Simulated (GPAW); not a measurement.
# Quasiparticle gap of CsPbF3 (Pm-3m) in GPAW, part 2 of 2

Wanted: ground state, empty states, screening and self-energy for CsPbF3 (Pm-3m).

GPAW 26.7.0; LDA and many-body steps on it, plane waves. Known limits of the many-body steps: not at the basis limit; no spin-orbit coupling; coarse k mesh.

So far. Step 2 (Ground state): The gap is direct, at (0.500, 0.500, 0.500). Step 3 (Empty states on the mesh, 2×2×2 mesh, 376 bands): On this mesh the gap is 2.393 eV.

## (4) Screening and self-energy, 2×2×2 mesh, 170 bands, screening to 78 eV

G0W0 replaces the xc potential by the self-energy, built once from these orbitals. Only a window of levels is corrected, while the sums run over the empty bands that the input names.

This step: G0W0 on LDA, plane waves, PAW.

run.py reads:

```python
import json
import numpy as np
from gpaw.mpi import world
from gpaw.response.g0w0 import G0W0

gw = G0W0('full.gpw',
    filename='gw',
    kpts=[0, 3],
    bands=(20, 24),
    ecut=78,
    nbands=170,
    integrate_gamma='WS',
    ppa=True)
gw.calculate()
res = {mode: {k: v for k, v in r.items() if k != 'sigma_eskwn'}
       for mode, r in gw.all_results.items()}

if world.rank == 0:
    with open('result.json', 'w') as f:
        json.dump(res, f, default=lambda x: x.tolist())
```

Started as:

```
$ mpirun -n 4 gpaw python run.py
```

Numbers of over 12 decimals in the logs are rounded to 6 here.

What it wrote:

```text
Using integrator: PointIntegrator
FrequencyGridDescriptor(from 0.000+0.000j to 0.000+27.211j eV, 2 points)
Nonperiodic BCs:  [False False False]
Using integrator: PointIntegrator
FrequencyGridDescriptor(from 0.000+0.000j to 0.000+27.211j eV, 2 points)
Nonperiodic BCs:  [False False False]
  ___  _ _ _
 |   || | | |
 | | || | | |
 |__ ||_____|
 |___|

BZ k-points: Symmetries present (total): 48

  [... matrices ...]
8 k-points: 2 x 2 x 2 Monkhorst-Pack grid + [1/4,1/4,1/4]
4 k-points in the irreducible part of the Brillouin zone
       k-points in crystal coordinates                weights
   0:     0.00000000    0.00000000    0.00000000          1/8
   1:     0.50000000    0.00000000    0.00000000          3/8
   2:     0.50000000    0.50000000    0.00000000          3/8
   3:     0.50000000    0.50000000    0.50000000          1/8

Distributing spins, k-points and bands (1 x 2 x 4) over 4 processes
Number of blocks: 1

Quasi particle states:
k-points (IBZ indices): [0, 3]
Band range: (20, 24)
  [... matrices ...]
Computational parameters:
Plane wave cut-off: 78 eV
Number of bands: 170
Coulomb cutoff: None
Broadening: 0.1 eV

fxc modes: GW
Kernel: RPA
Using Godby-Needs plasmon-pole approximation:
  Fitting energy: i*E0, E0 = 1.000 Hartree
Summing all q:

Calculating screened Coulomb potential
No Coulomb truncation
FrequencyGridDescriptor(from 0.000+0.000j to 0.000+27.211j eV, 2 points)
Removing empty qpoint cache files...

Calculating chi0 body with:
    Ground state adapter containing:
    Number of spins: 1
    Number of kpoints: 8
    Number of irreducible kpoints: 4
    Number of completely occupied states: 22
    Number of partially occupied states: 22
    Occupied states memory: 6.607452 M / cpu

    Linear response parametrization:
    q_c: [0.0, 0.0, 0.0]
    Number of frequency points: 2
    Planewave cutoff: 78.0
    Number of bands: 170
    Number of planewaves: 171
    Broadening (eta): 1e-06
    comm.size: 4
    kncomm.size: 4
    blockcomm.size: 1

    Memory estimate of potentially large arrays:
        chi0_wGG: 0.892365 M / cpu
Integrating chi0 body.

Symmetries of q_c:
    Direct symmetries (Uq -> q): 48
    Indirect symmetries (TUq -> q): 0
In total 48 allowed symmetries.

  [... matrices ...]
4 groups of equivalent kpoints. 50.0% reduction.

Integral kind: response function
Integrating chi0 head and wings.

Symmetries of q_c:
    Direct symmetries (Uq -> q): 48
    Indirect symmetries (TUq -> q): 0
In total 48 allowed symmetries.

  [... matrices ...]
4 groups of equivalent kpoints. 50.0% reduction.

Integral kind: response function wings

Calculating chi0 body with:
    Ground state adapter containing:
    Number of spins: 1
    Number of kpoints: 8
    Number of irreducible kpoints: 4
    Number of completely occupied states: 22
    Number of partially occupied states: 22
    Occupied states memory: 6.607452 M / cpu

[... the further q-points ...]

Results:
f:      Occupation numbers
eps:     KS-eigenvalues [eV]
vxc:     KS vxc [eV]
exx:     Exact exchange [eV]
sigma:   Self-energies [eV]
dsigma:  Self-energy derivatives
Z:       Renormalization factors
qp:      QP-energies [eV]

k-point 0 (0): (0.000, 0.000, 0.000)                GW
band       f     eps     vxc     exx   sigma  dsigma       Z      qp
                                                                   GW
  20   1.000   0.255 -22.963 -30.298   5.823  -0.324   0.755  -0.887
  21   1.000   0.255 -22.963 -30.298   5.824  -0.324   0.755  -0.887
  22   0.000   8.176  -9.773  -4.852  -3.569  -0.166   0.857   9.335
  23   0.000   8.387  -8.750  -4.052  -3.429  -0.165   0.858   9.476

k-point 1 (3): (0.500, 0.500, 0.500)                GW
band       f     eps     vxc     exx   sigma  dsigma       Z      qp
                                                                   GW
  20   1.000   0.419 -23.268 -30.767   5.951  -0.323   0.756  -0.751
  21   1.000   4.044 -24.256 -27.890   3.265  -0.255   0.797   3.750
  22   0.000   6.437 -11.834  -7.075  -3.258  -0.178   0.849   7.710
  23   0.000   6.437 -11.834  -7.075  -3.258  -0.178   0.849   7.710
```

Elapsed: 18 s, on 4 MPI ranks of Arm Neoverse V1, shared host; peak memory 1.5 GiB; 72 s of CPU time.

This step gave:

| Quantity | Value |
| --- | --- |
| G0W0 gap on the points computed | 3.960 eV |
| least direct G0W0 gap on the computed points | 3.960 eV |
| Z at the valence top | 0.7971 |
| Z at the conduction bottom | 0.8486 |
| starting gap on the mesh | 2.393 eV |
| k of the valence top | 0.5, 0.5, 0.5 |
| k of the conduction bottom | 0.5, 0.5, 0.5 |

The gap on the mesh goes from 2.39 eV to 3.96 eV, a correction of +1.57 eV.

Limits: finite bands, cutoff and mesh; no spin-orbit coupling; coarse k mesh. v1 is the top filled band, c1 the lowest empty one. The levels before and after the correction (eV, zero at the valence-band top of each column):

```tsv
	conduction bottom	valence top
Kohn-Sham	2.39	0.00
G0W0	3.96	0.00
```

```tsv
	level	energy (eV)
Kohn-Sham	(0.5 0.5 0.5) v2	-3.624
Kohn-Sham	(0.5 0.5 0.5) v1	0.000
Kohn-Sham	(0.5 0.5 0.5) c1-c2	2.393
G0W0	(0.5 0.5 0.5) v2	-4.500
G0W0	(0.5 0.5 0.5) v1	0.000
G0W0	(0.5 0.5 0.5) c1-c2	3.960
```

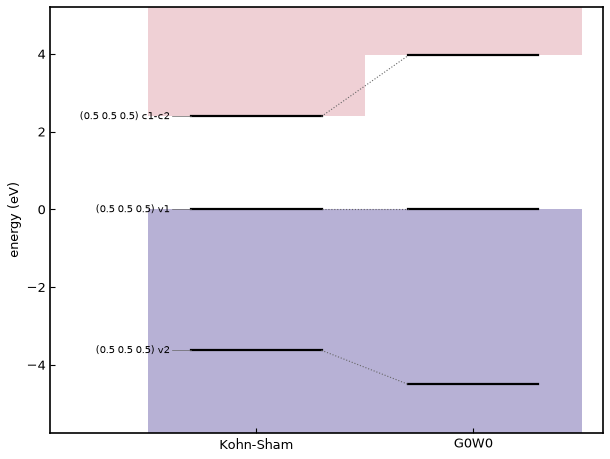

Levels before and after the correction. Shaded: valence and conduction bands.

## (5) Where the time went

Times are wall times on 4 MPI ranks of Arm Neoverse V1, shared host, good to a factor of about two.

```tsv
step	time	share	memory (GiB)
ground state	13 s	15 %	0.78
empty states on the mesh	55 s	64 %	4.1
screening and self-energy	18 s	21 %	1.5
```

## (6) Outcome

```json
{"LDA gap": "2.39 eV, direct", "G0W0 gap on the mesh": "3.96 eV", "GW settings": "2×2×2 mesh, 170 bands, screening to 78 eV, Godby-Needs plasmon pole", "known limits": "not at the basis limit; no spin-orbit coupling; coarse k mesh"}
```

**Reading.** G0W0 moves the gap on the mesh from 2.39 eV to 3.96 eV (+1.57 eV), with Z of 0.80 and 0.85 at the edges. Only 2 of the mesh's irreducible points were corrected, so a valley elsewhere could overtake. The dearest step here is «empty states on the mesh». Bands and cutoff are finite, so the gap is not at the basis limit. The miss can reach some tenths of an eV and take either sign; the mesh is an error of its own. These stock PAW sets were not made for GW. In the G0W0 run levels were corrected at 2 k points alone, so a gap called «on the mesh» is the least over those, and an edge elsewhere would be missed. The 2×2×2 mesh is coarse for this cell, which bears on the long-range parts of exchange and screening. Where an edge is built on 6p states of lead, bismuth or thallium, scalar-relativistic gaps usually stand too wide, by a few tenths to over one eV. This is the ideal cubic cell; many perovskites, halides above all, are cubic only on average, and local tilts or off-centring can widen the gap. The many-body steps are scalar-relativistic: spin-orbit coupling is not in them.

[Paths, hosts, dates, memory and timing lines, banners, echoed tables and standing remarks are left out of the program output.]

[Logs are printed without paths, hosts, clocks, repeated set-up lines and the standing remarks that a program may print on its own settings, such as how far it seeks lower states.]

[Runs of the session that timed out or met a known fault of the program may be left out.]

[Hosts, paths, dates, database ids (printed as entryN), source tags and the programs' standing remarks are cut or masked in the printed files.]
